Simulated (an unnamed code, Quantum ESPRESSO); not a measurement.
# GaN (P6_3mc): zone-centre phonons, part 3 of 4

Wanted: the vibrations of GaN (P6_3mc) at Γ, by two programs.

Quantum ESPRESSO 7.5; DFT LDA, scalar-relativistic, plane waves, JTH PAW pseudopotentials.

So far. Step 5 (Linear response at Γ): The acoustic modes at Γ come out as far as 2.9 cm⁻¹ from zero, where they should vanish, a small numerical error; the Born charges miss their sum rule by 0.018 e, which is good. Step 6 (Modes with the sum rule): The rule moves no optical mode by more than 0.1 cm⁻¹. The relaxed cell has a = 3.153, c = 5.141 Å (conventional setting).

The database entry behind the starting cell differs from later determinations by our own check (about 0.3 % short, ideal inner coordinate), so it need not match the best structure at ambient conditions.

**8. Sum rules set otherwise (asr simple)**

The rule can be imposed in more than one way; the choices should agree where the raw error is small.

dynmat.in

```
&input
   fildyn = 'g.dyn'
   asr = 'simple'
   fileig = 'dynmat.eig'
   lperm = .true.
/
```

Run with:

```sh
dynmat.x -in dynmat.in > dynmat.out
```

The program printed:

```text
[banner, memory and clock lines left out]
Program DYNMAT v.7.5

     Reading Dynamical Matrix from file g.dyn
     ...Force constants read
     ...epsilon and Z* read
     A direction for q was not specified:TO-LO splitting will be absent

     Polarizability (A^3 units)
     multiply by 0.390128 for Clausius-Mossotti correction
        16.338044    0.000000    0.000000
        -0.000000   16.338044    0.000000
         0.000000    0.000000   16.872668

     IR activities are in (D/A)^2/amu units

# mode   [cm-1]    [THz]      IR
    1     -0.00   -0.0000    0.0000
    2     -0.00   -0.0000    0.0000
    3      0.00    0.0000    0.0000
    4    139.70    4.1881    0.0000
    5    139.70    4.1881    0.0000
    6    336.45   10.0865    0.0000
    7    538.28   16.1373   29.2346
    8    560.21   16.7947   26.4125
    9    560.21   16.7947   26.4125
   10    569.74   17.0803    0.0000
   11    569.74   17.0803    0.0000
   12    698.70   20.9466    0.0000

Electronic dielectric permittivity tensor (relative, adimensional)
         5.639174    0.000000    0.000000
        -0.000000    5.639174    0.000000
         0.000000    0.000000    5.790980

 ... with zone-center polar mode contributions
         9.695127   -0.000000    0.000000
        -0.000000    9.695127   -0.000000
         0.000000   -0.000000   10.653494

44 [cm-1]
[end of the log left out, with the tail of the file of modes that dynmat.x writes under the same name]
```

Zone-centre frequencies as printed; negative means imaginary. Modes:

| mode | frequency (cm⁻¹) |
| --- | --- |
| 1 | 0 |
| 2 | 0 |
| 3 | 0 |
| 4 | 139.7 |
| 5 | 139.7 |
| 6 | 336.4 |
| 7 | 538.3 |
| 8 | 560.2 |
| 9 | 560.2 |
| 10 | 569.7 |
| 11 | 569.7 |
| 12 | 698.7 |

Against the first rule no mode moves by more than 0.1 cm⁻¹.

**9. The LO-TO splitting (1 0 0)**

A longitudinal polar mode sets up a macroscopic field that stiffens it; the term hangs on the direction from which q goes to zero.

dynmat.in

```
&input
   fildyn = 'g.dyn'
   asr = 'crystal'
   fileig = 'dynmat.eig'
   q(1) = 1.0
   q(2) = 0.0
   q(3) = 0.0
/
```

Run with:

```sh
dynmat.x -in dynmat.in > dynmat.out
```

The program printed:

```text
[banner, memory and clock lines left out]
Program DYNMAT v.7.5

     Reading Dynamical Matrix from file g.dyn
     ...Force constants read
     ...epsilon and Z* read
     Acoustic Sum Rule: || Z*(ASR) - Z*(orig)|| =    1.386061E-02
     Acoustic Sum Rule: ||dyn(ASR) - dyn(orig)||=    4.642397E-05

     Polarizability (A^3 units)
     multiply by 0.390128 for Clausius-Mossotti correction
        16.338044    0.000000    0.000000
        -0.000000   16.338044    0.000000
         0.000000    0.000000   16.872668

     IR activities are in (D/A)^2/amu units

# mode   [cm-1]    [THz]      IR
    1     -0.00   -0.0000    0.0000
    2     -0.00   -0.0000    0.0000
    3      0.00    0.0000    0.0000
    4    139.72    4.1887    0.0000
    5    139.72    4.1887    0.0000
    6    336.46   10.0868    0.0000
    7    538.30   16.1377   29.2346
    8    560.22   16.7949   26.4125
    9    569.74   17.0803    0.0000
   10    569.74   17.0803    0.0000
   11    698.72   20.9471    0.0000
   12    734.55   22.0213   26.4125

[end of the log left out, with the tail of the file of modes that dynmat.x writes under the same name]
```

Numbers from this step:

* highest mode moved by the LO-TO term: 734.5 cm⁻¹

Zone-centre frequencies as printed; negative means imaginary. Modes:

| mode | frequency (cm⁻¹) |
| --- | --- |
| 1 | 0 |
| 2 | 0 |
| 3 | 0 |
| 4 | 139.7 |
| 5 | 139.7 |
| 6 | 336.5 |
| 7 | 538.3 |
| 8 | 560.2 |
| 9 | 569.7 |
| 10 | 569.7 |
| 11 | 698.7 |
| 12 | 734.5 |

The field moves one mode, from 560 to 734 cm⁻¹; the others stay.

**10. The LO-TO splitting (0 0 1)**

dynmat.in

```
&input
   fildyn = 'g.dyn'
   asr = 'crystal'
   fileig = 'dynmat.eig'
   q(1) = 0.0
   q(2) = 0.0
   q(3) = 1.0
/
```

Run with:

```sh
dynmat.x -in dynmat.in > dynmat.out
```

The program printed:

```text
[banner, memory and clock lines left out]
Program DYNMAT v.7.5

     Reading Dynamical Matrix from file g.dyn
     ...Force constants read
     ...epsilon and Z* read
     Acoustic Sum Rule: || Z*(ASR) - Z*(orig)|| =    1.386061E-02
     Acoustic Sum Rule: ||dyn(ASR) - dyn(orig)||=    4.642397E-05

     Polarizability (A^3 units)
     multiply by 0.390128 for Clausius-Mossotti correction
        16.338044    0.000000    0.000000
        -0.000000   16.338044    0.000000
         0.000000    0.000000   16.872668

     IR activities are in (D/A)^2/amu units

# mode   [cm-1]    [THz]      IR
    1     -0.00   -0.0000    0.0000
    2     -0.00   -0.0000    0.0000
    3      0.00    0.0000    0.0000
    4    139.72    4.1887    0.0000
    5    139.72    4.1887    0.0000
    6    336.46   10.0868    0.0000
    7    560.22   16.7949   26.4125
    8    560.22   16.7949   26.4125
    9    569.74   17.0803    0.0000
   10    569.74   17.0803    0.0000
   11    698.72   20.9471    0.0000
   12    730.11   21.8881   29.2346

[end of the log left out, with the tail of the file of modes that dynmat.x writes under the same name]
```

Numbers from this step:

```
highest mode moved by the LO-TO term : 730.1 cm⁻¹
```

Zone-centre frequencies as printed; negative means imaginary. Modes:

| mode | frequency (cm⁻¹) |
| --- | --- |
| 1 | 0 |
| 2 | 0 |
| 3 | 0 |
| 4 | 139.7 |
| 5 | 139.7 |
| 6 | 336.5 |
| 7 | 560.2 |
| 8 | 560.2 |
| 9 | 569.7 |
| 10 | 569.7 |
| 11 | 698.7 |
| 12 | 730.1 |

The field moves one mode, from 538 to 730 cm⁻¹; the others stay.

**11. The LO-TO splitting (1 1 1)**

dynmat.in

```
&input
   fildyn = 'g.dyn'
   asr = 'crystal'
   fileig = 'dynmat.eig'
   q(1) = 1.0
   q(2) = 1.0
   q(3) = 1.0
/
```

Run with:

```sh
dynmat.x -in dynmat.in > dynmat.out
```

The program printed:

```text
[banners, grids, parts of the stress and lines that vanish by symmetry left out]
[banner, memory and clock lines left out]
Program DYNMAT v.7.5

     Reading Dynamical Matrix from file g.dyn
     ...Force constants read
     ...epsilon and Z* read
     Acoustic Sum Rule: || Z*(ASR) - Z*(orig)|| =    1.386061E-02
     Acoustic Sum Rule: ||dyn(ASR) - dyn(orig)||=    4.642397E-05

     Polarizability (A^3 units)
     multiply by 0.390128 for Clausius-Mossotti correction
        16.338044    0.000000    0.000000
        -0.000000   16.338044    0.000000
         0.000000    0.000000   16.872668

     IR activities are in (D/A)^2/amu units

# mode   [cm-1]    [THz]      IR
    1     -0.00   -0.0000    0.0000
    2      0.00    0.0000    0.0000
[...]
11    698.72   20.9471    0.0000
   12    733.15   21.9792   27.2898

[end of the log left out, with the tail of the file of modes that dynmat.x writes under the same name]
```

Read from the output:

```yaml
highest_mode_moved_by_the_lo_to_term: 733.1 cm⁻¹
```

Zone-centre frequencies as printed; negative means imaginary. Modes:

| mode | frequency (cm⁻¹) |
| --- | --- |
| 1 | 0 |
| 2 | 0 |
| 3 | 0 |
| 4 | 139.7 |
| 5 | 139.7 |
| 6 | 336.5 |
| 7 | 545.7 |
| 8 | 560.2 |
| 9 | 569.7 |
| 10 | 569.7 |
| 11 | 698.7 |
| 12 | 733.1 |

The field moves 2 modes; the highest of them now lies at 733 cm⁻¹, where the highest that moved away lay at 560.

**12. Cross-check with the unnamed code**

The same cell goes through another code, with its own cutoff. The potentials differ. Its k mesh is centred on Γ.

This step: DFT LDA, scalar-relativistic, plane waves, PseudoDojo norm-conserving pseudopotentials (unnamed code).

input.yaml

```yaml
crystal:
  lattice:
    - [3.1529034889, 0.0, 0.0]
    - [-1.5764517445, 2.7304945171, 0.0]
    - [0.0, 0.0, 5.140641243]
  atoms:
    - { symbol: Ga, position: [0.3333333333, 0.6666666667, -0.0006922875] }
    - { symbol: Ga, position: [0.6666666667, 0.3333333333, 0.4993077125] }
    - { symbol: "N", position: [0.3333333333, 0.6666666667, 0.3756922875] }
    - { symbol: "N", position: [0.6666666667, 0.3333333333, 0.8756922875] }
kpoints:
  mp_grid: { grid: [9, 9, 6] }
hamiltonian:
  xc: lda
  pseudopotentials: { kind: nc, accuracy: standard }
scf:
  occupations: { method: fixed }
output:
  eigenvalues: true
phonons:
  method: dfpt
  dielectric: true
  rigid_motions: translations
```

Run with:

```sh
dft run input.yaml --threads 4 --pin off --max-ram 16384MiB --backend cpu --events-out ev --progress --plain --runs-dir out
```

The program printed:

```text
Engine: dft, aarch64-unknown-linux-gnu
Pseudopotentials: kind: nc
Pseudopotential: Ga, nc, valence charge 13, recommended cutoff 1088.45545 eV (normal), Ga.nc.paw (PseudoDojo's, or run here from an input of PseudoDojo's; its table is named by hamiltonian.pseudopotentials.accuracy)
Pseudopotential: N, nc, valence charge 5, recommended cutoff 1142.878222 eV (normal), N.nc.paw (PseudoDojo's, or run here from an input of PseudoDojo's; its table is named by hamiltonian.pseudopotentials.accuracy)
Functional definition: SPW92
  exchange = slater_x
  correlation = pw_c
Crystal: 4 atoms, lattice volume = 44.256 Å³
Basis set: ecut = 1142.878222 eV, 3899 PW (Γ), exchange–correlation on 72×72×120 points (8 copies of the dense FFT grid, shifted against one another)
Bands: 22, of which v1, the nominal top of the filled ones, is band 18 counted from 1 (17 counted from 0)
Symmetry: 12 space group operations
k-points: 140 of 486 (irreducible under 2 space group operations, time reversal used)
Non-local potential: Ga, projectors of the file, l = 0: 2, l = 1: 2, l = 2: 2
Non-local potential: N, projectors of the file, l = 0: 2, l = 1: 2
Initial density: superposition of atomic densities (chi_scale 0.1, normalization cell, long waves kept (reshape's long-wave potential 0.00 eV rms))
Initial wavefunctions: pseudopotential atomic-orbital guess
Functional: x = slater, c = lda
SCF iter   1: F=—  HF=-4723.788883 eV  |F-HF|=—  |Δ(HF+E_count)|=         —  Δρ=9.25e-2  dr2=4.19e0  ethr=3.10e-3  ⟨swp⟩=5.7  Hψ=12895  notcnv=0  defer=264
preconditioner: auto → Resta (q_TF=auto, 2.636 Å⁻¹)  ε∞=4.9  [insulator: Δε(μ)=2.989 eV  Ē_g=17.016 eV  n_scr=22 (ndim 8)  ℏωp=33.5 eV  f_vac=0.000  ε∞_Penn≈4.9]
SCF iter   2: F=—  HF=-4722.659187 eV  |F-HF|=—  |Δ(HF+E_count)|=    1.13e0  Δρ=3.44e-2  dr2=3.96e-1  ethr=3.10e-3  ⟨swp⟩=2.0  Hψ=6530  notcnv=0  defer=246
SCF iter   3: F=—  HF=-4722.558466 eV  |F-HF|=—  |Δ(HF+E_count)|=   1.01e-1  Δρ=1.55e-2  dr2=8.60e-2  ethr=1.10e-3  ⟨swp⟩=2.0  Hψ=3368  notcnv=0  defer=277
SCF iter   4: F=—  HF=-4722.536009 eV  |F-HF|=—  |Δ(HF+E_count)|=   2.25e-2  Δρ=2.07e-3  dr2=1.30e-3  ethr=2.39e-4  ⟨swp⟩=2.5  Hψ=4704  notcnv=0  defer=277
SCF iter   5: F=—  HF=-4722.536318 eV  |F-HF|=—  |Δ(HF+E_count)|=   3.09e-4  Δρ=3.94e-4  dr2=5.02e-5  ethr=3.61e-6  ⟨swp⟩=2.6  Hψ=4699  notcnv=0  defer=277
SCF iter   6: F=—  HF=-4722.536337 eV  |F-HF|=—  |Δ(HF+E_count)|=   1.96e-5  Δρ=5.42e-5  dr2=7.82e-7  ethr=1.40e-7  ⟨swp⟩=2.4  Hψ=5073  notcnv=0  defer=4
SCF iter   7: F=—  HF=-4722.536429 eV  |F-HF|=—  |Δ(HF+E_count)|=   9.19e-5  Δρ=1.20e-5  dr2=4.40e-8  ethr=2.17e-9  ⟨swp⟩=2.3  Hψ=5295  notcnv=0
SCF iter   8: F=—  HF=-4722.536429 eV  |F-HF|=—  |Δ(HF+E_count)|=   7.62e-9  Δρ=1.75e-6  dr2=7.69e-10  ethr=1.22e-10  ⟨swp⟩=2.7  Hψ=5434  notcnv=0
SCF iter   9: F=-4722.536429 eV  HF=-4722.536429 eV  |F-HF|=4.18e-11  |Δ(HF+E_count)|=  7.28e-12  Δρ=5.46e-7  dr2=6.55e-11  ethr=1.00e-12  ⟨swp⟩=9.0  Hψ=20969  notcnv=0
SCF 1 converged in 9 iterations: F = -4722.536429 eV  dr2 = 6.55e-11
NSCF: frozen V_eff on 4 k-points
DFPT response loops at Γ: preconditioner auto → Resta (q_TF=auto, 2.636 Å⁻¹)  ε∞=5.3 (no band partly filled); β = 1.00, the filter's whole step (`scf.mixing.beta` (0.50) is not read by the response loops at its default; to damp them type it under 1.00, their step now; it binds the ground state too); Broyden in place of MSR1
── the response to a field inside a basis, on 10×10×6 k-points: an SCF that follows is theirs, and a resumed run solves both again ──
Bands: 19, of which v1, the nominal top of the filled ones, is band 18 counted from 1 (17 counted from 0)
k-points: 90 of 600 (irreducible under 4 space group operations, time reversal used)
Initial density: handed on by an earlier stage of this run
Initial wavefunctions: pseudopotential atomic-orbital guess (no wavefunctions were taken with the density)
Eigensolver: Dense (90 Hₖ)
SCF iter   1: F=—  HF=-4722.521989 eV  |F-HF|=—  |Δ(HF+E_count)|=         —  Δρ=1.69e-4  dr2=1.37e-6  ethr=1.00e-1
preconditioner: auto → Resta (q_TF=auto, 2.636 Å⁻¹)  ε∞=5.9  [insulator: Δε(μ)=2.601 eV  Ē_g=15.058 eV  n_scr=22 (ndim 8)  ℏωp=33.5 eV  f_vac=0.006  ε∞_Penn≈5.9]
SCF iter   2: F=—  HF=-4722.521990 eV  |F-HF|=—  |Δ(HF+E_count)|=   8.30e-7  Δρ=8.41e-5  dr2=3.28e-7  ethr=3.80e-9
SCF iter   3: F=-4722.521990 eV  HF=-4722.521990 eV  |F-HF|=4.11e-10  |Δ(HF+E_count)|=   3.66e-7  Δρ=7.38e-6  dr2=1.07e-8  ethr=9.11e-10
SCF 1 converged in 3 iterations: F = -4722.521990 eV  dr2 = 1.07e-8
DFPT response loops at Γ: preconditioner auto → Resta (q_TF=auto, 2.636 Å⁻¹)  ε∞=4.8 (no band partly filled); β = 1.00, the filter's whole step (`scf.mixing.beta` (0.50) is not read by the response loops at its default; to damp them type it under 1.00, their step now; it binds the ground state too); Broyden in place of MSR1
WARN: field response: ε∞ stands inside a basis, on 10×10×6 points; the force constants stand on the 9×9×6 k-mesh, whose period is 12.03 times the interband length at k = (0.0000, 0.0000, 0.0000), direct gap 2.163 eV, under 14: take them and everything formed from them as unconverged, and compare with a denser kpoints.mp_grid
SCF converged after 9 iterations
Free energy (F): -4722.536429 eV
Harris-Foulkes:  -4722.536429 eV  (|F-HF|=4.18e-11)
Internal energy: -4722.536429 eV  (E = F + TS)
E sigma→0 (E₀):  -4722.536429 eV
Fermi energy:    10.793180 eV
--- Per-component energies (eV) ---
  E_band       = 24.465293
  E_kinetic    = 3810.187094
  E_local      = -3066.145157  (includes V_loc(G=0)·N_el)
  E_nonlocal   = -2140.812653
  E_hartree    = 1170.736546
  E_xc         = -1289.147380
  E_vxc        = -920.236955  (∫ρ·V_xc dr)
  E_ewald      = -3207.354880
  E_smearing   = -0.000000  (= −TS)
  E_closure    = 0.000000  (closes the sum)
  Σ components = -4722.536429   (vs F -4722.536429, Δ=0.00e0)
--- Band table (eV; the first three rows and the last of 140) ---
  k-point 0: bands = [... 14 lower, 9.7133, 10.7403, 10.7932, 10.7932, 12.9560, 15.1929, 20.0154, 20.7331]
  k-point 1: bands = [... 14 lower, 9.7822, 9.9541, 10.7174, 10.7174, 13.5996, 15.2496, 19.8234, 20.7668]
  k-point 2: bands = [... 14 lower, 9.9729, 9.9729, 10.5129, 10.5129, 14.5743, 15.3468, 19.4216, 19.8455]
  k-point 139: bands = [... 14 lower, 7.7101, 7.7101, 8.9492, 8.9492, 16.5831, 16.5831, 18.8819, 18.8819]
--- Phonons (Γ-DFPT): 4 representative perturbations + reference, on 140 of 486 k-points (Σ response iterations 12) ---
  k mesh reduced under 2 symmetry operations, with k and −k counted as one. Each operation leaves every solved perturbation unchanged. A smaller set is not considered because the run solves the response to a homogeneous field
  ASR residual: 2.595e-4 → 0.000e0 eV/Å²; symmetrization residual: 2.618e-5 eV/Å²
  ASR residual per site (eV/Å²): 2.36e-4 2.36e-4 2.59e-4 2.59e-4
  Γ frequencies (cm⁻¹): 0.00 0.00 0.00 140.29 140.29 335.37 537.33 559.22 559.22 567.73 567.73 697.69
  ε∞ (high-frequency dielectric tensor):
        5.632878     0.000000     0.000000
        0.000000     5.632878     0.000000
        0.000000     0.000000     5.806327
  ε⁰ (static dielectric tensor: ions relaxed, cell fixed):
        9.758372     0.000000     0.000000
        0.000000     9.758372     0.000000
        0.000000     0.000000    10.747301
  ε⁰ − ε∞ (ionic part):
        4.125493     0.000000    -0.000000
        0.000000     4.125493     0.000000
       -0.000000     0.000000     4.940974
  softest optical mode at Γ: 140.29 cm⁻¹; the repairs (sum rule, projections) moved no ω² at Γ by more than (3.34 cm⁻¹)²
  Born effective charges Z* (e; rows j = field, columns β = displacement):
    site 0:
         2.60137    0.00000    0.00000
         0.00000    2.60137    0.00000
         0.00000   -0.00000    2.73542
    site 1:
         2.60137    0.00000   -0.00000
         0.00000    2.60137   -0.00000
        -0.00000   -0.00000    2.73542
    site 2:
        -2.60137   -0.00000    0.00000
        -0.00000   -2.60137    0.00000
         0.00000    0.00000   -2.73542
    site 3:
        -2.60137   -0.00000    0.00000
        -0.00000   -2.60137   -0.00000
         0.00000    0.00000   -2.73542
  Z* charge neutrality: 3.096e-3 e pre-enforcement
  solved inside a basis spanned on kpoints, on 10×10×6 k-points, its susceptibility summed on 18×18×10: ε∞ is read to err by 1.6e-2, Z* by 2.0e-2 e (field_mesh: kpoints solves on kpoints); Z* is corrected for what the basis lacks
  optical modes at Γ without the LO–TO term, one row a degenerate level:
      ω (cm⁻¹)  modes    IR ((D/Å)²/amu)
        140.29      2             0.0000
        335.37      1             0.0000
        537.33      1            29.6006
        559.22      2            53.5409
        567.73      2             0.0000
        697.69      1             0.0000
  optical modes at Γ + LO–TO along q̂ = [1.0000, 0.0000, 0.0000]:
      ω (cm⁻¹)  modes    IR ((D/Å)²/amu)
        140.29      2             0.0000
        335.37      1             0.0000
        537.33      1            29.6006
        559.22      1            26.7705
        567.73      2             0.0000
        697.69      1             0.0000
        736.05      1            26.7705
  optical modes at Γ + LO–TO along q̂ = [0.0000, 1.0000, 0.0000]:
      ω (cm⁻¹)  modes    IR ((D/Å)²/amu)
        140.29      2             0.0000
        335.37      1             0.0000
        537.33      1            29.6006
        559.22      1            26.7705
        567.73      2             0.0000
        697.69      1             0.0000
        736.05      1            26.7705
  optical modes at Γ + LO–TO along q̂ = [0.0000, 0.0000, 1.0000]:
      ω (cm⁻¹)  modes    IR ((D/Å)²/amu)
        140.29      2             0.0000
        335.37      1             0.0000
        559.22      2            53.5409
        567.73      2             0.0000
        697.69      1             0.0000
        731.03      1            29.6006
```

Run time: 2.6 min. Hardware: 4 threads; peak memory 2.2 GiB.

This step gave:

```yaml
gap_on_the_k_mesh: 2.163 eV
sum_rule_residual_before_enforcement: 2.59e-4 eV/Å²
miss_of_the_charge_sum_rule: 0.003096 e
estimated_error_of_the_dielectric_tensor: 0.01571
estimated_error_of_the_born_charges: 0.02030 e
highest_optical_zone_centre_mode_no_lo_to_term: 697.7 cm⁻¹
lowest_optical_zone_centre_mode: 140.3 cm⁻¹
mean_high_frequency_dielectric_constant: 5.691
largest_born_charge_in_size_third_of_the_trace: 2.646 e
mean_static_dielectric_constant: 10.09
highest_mode_moved_by_the_lo_to_term: 736.0 cm⁻¹
```

Transverse modes. Lines of the infrared spectrum (strongest = 100):

| position (cm⁻¹) | label | IR intensity ((D/Å)²/amu), degenerate modes summed, relative |
| --- | --- | --- |
| 140 | E2 | 0.0 |
| 335 | B1 | 0.0 |
| 537 | A1 | 55 |
| 559 | E1 | 100 |
| 568 | E2 | 0.0 |
| 698 | B1 | 0.0 |

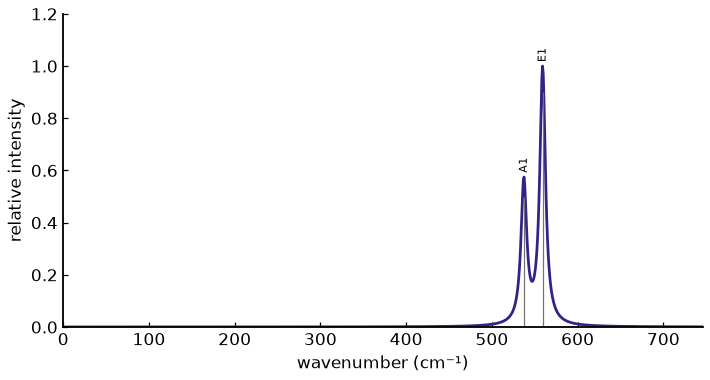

The infrared spectrum, broadened with Lorentzians of width 8 cm⁻¹; bars mark the lines.

The log warns that the force constants on this k mesh are to be taken as unconverged.

**13. Side by side: QE JTH and the unnamed code, PseudoDojo**

Numbers from this step:

| Property | Result |
| --- | --- |
| root-mean-square difference | 1.24 cm⁻¹ |
| largest difference | 2.01 cm⁻¹ |

Frequencies side by side, by row:

| q (reciprocal lattice) | mode | QE JTH (cm⁻¹) | unnamed code, PseudoDojo (cm⁻¹) |
| --- | --- | --- | --- |
| 0 0 0 | 1 | 0 | 0 |
| 0 0 0 | 2 | 0 | 0 |
| 0 0 0 | 3 | 0 | 0 |
| 0 0 0 | 4 | 139.7 | 140.3 |
| 0 0 0 | 5 | 139.7 | 140.3 |
| 0 0 0 | 6 | 336.5 | 335.4 |
| 0 0 0 | 7 | 538.3 | 537.3 |
| 0 0 0 | 8 | 560.2 | 559.2 |
| 0 0 0 | 9 | 560.2 | 559.2 |
| 0 0 0 | 10 | 569.7 | 567.7 |
| 0 0 0 | 11 | 569.7 | 567.7 |
| 0 0 0 | 12 | 698.7 | 697.7 |

The two runs side by side. Further quantities:

| quantity | QE JTH | unnamed code, PseudoDojo |
| --- | --- | --- |
| mean ε∞ | 5.69 | 5.691 |
| largest Born charge in size (e; the first before, the second after the charge sum rule) | 2.633 | 2.646 |
| summed IR intensity ((D/Å)²/amu) | 82.06 | 83.14 |

At the zone centre the largest difference (acoustic modes at Γ apart) is 0.3 % of the highest mode.

(Continued in part 4 of 4.)

[Host names and launcher messages were left out of these logs when they were recorded.]

[Logs are printed without paths, hosts, clocks, repeated set-up lines and the standing remarks that a program may print on its own settings, such as how far it seeks lower states.]

[Hosts, paths, dates, database ids (printed as entryN), source tags and the programs' standing remarks are cut or masked in the printed files.]
